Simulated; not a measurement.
# Which phonons of Nb the electrons damp

Nb (space group Im3̄m, No. 229); a = 3.309 Å. Computed with PBE: phonons by linear response on 6 × 6 × 6 wavevectors and couplings interpolated to a 24 × 24 × 24 mesh, at the computed lattice constants. The area of each dot shows the half width of that phonon.

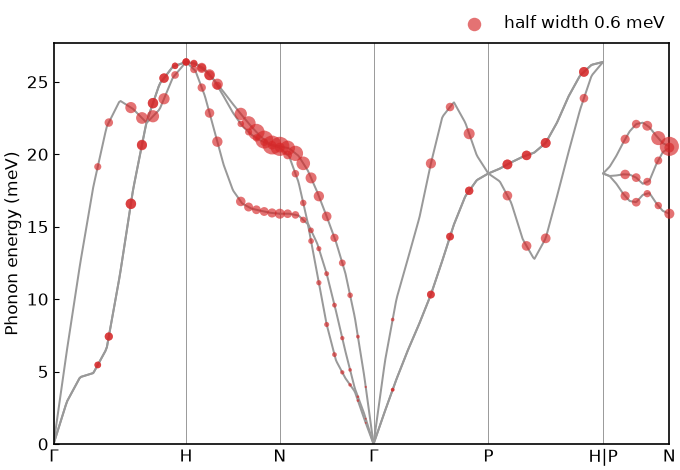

Phonons decay into electron–hole pairs, which gives them a width. The largest half width on these lines is 1.2 meV, for a phonon of 20.5 meV at N. Dots stand at the 42 wavevectors for which widths are at hand; bare stretches of the lines say nothing on damping. Summed over the whole zone the coupling constant is λ = 1.39.

Measured cost: 15 min on 4 threads of Arm Neoverse V1, shared host (DFPT phonons and electron-phonon coupling, PBE, Nb, 1 atom, k-mesh 18×18×18, cutoff 420 eV, q-mesh 6×6×6, dense mesh 24×24×24).
